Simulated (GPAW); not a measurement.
```yaml
crystal:
  lattice:
    - [3.23660, 0.00000, 0.00000]
    - [-1.61830, 2.80298, 0.00000]
    - [0.00000, 0.00000, 15.36475]
  atoms:
    - { symbol: In, position: [0.00000, 0.00000, 0.00000] }
    - { symbol: In, position: [0.66667, 0.33333, 0.33333] }
    - { symbol: In, position: [0.33333, 0.66667, 0.66667] }
    - { symbol: Zr, position: [0.33333, 0.66667, 0.16667] }
    - { symbol: Zr, position: [0.00000, 0.00000, 0.50000] }
    - { symbol: Zr, position: [0.66667, 0.33333, 0.83333] }
```

Space group R-3m; a structure from a database of computed crystals, not necessarily the ambient phase.

Level of theory: GPAW, Kohn-Sham DFT of a periodic cell, PBE, GPAW PAW data sets (gpaw-data 1.2.1).

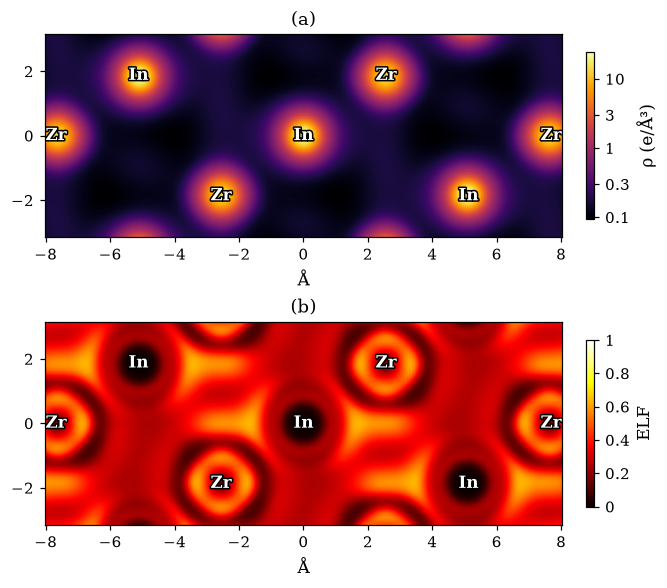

ZrIn. (a) valence electron density; (b) ELF on the (110) plane of the conventional cell.

Interpret the plot.

Answer. Atoms in the plane: In and Zr.
Zr–In (3.17 Å): the density is about 0.18 e/Å³ at the midpoint; the ELF is about 0.30 at the midpoint and 0.15 at its lowest between the atoms (no localised pair shows between them).
Between the atoms the lowest density in this plane is 0.09 e/Å³.
The features right at Zr lie inside the PAW spheres, where the map follows smoothed inner orbitals and isn't to be read closely.

The PBE single point behind this (2 atoms in its input) took 1.9 min (wall time) on one thread of Arm Neoverse V2. The host was shared with other jobs, which can slow a run.
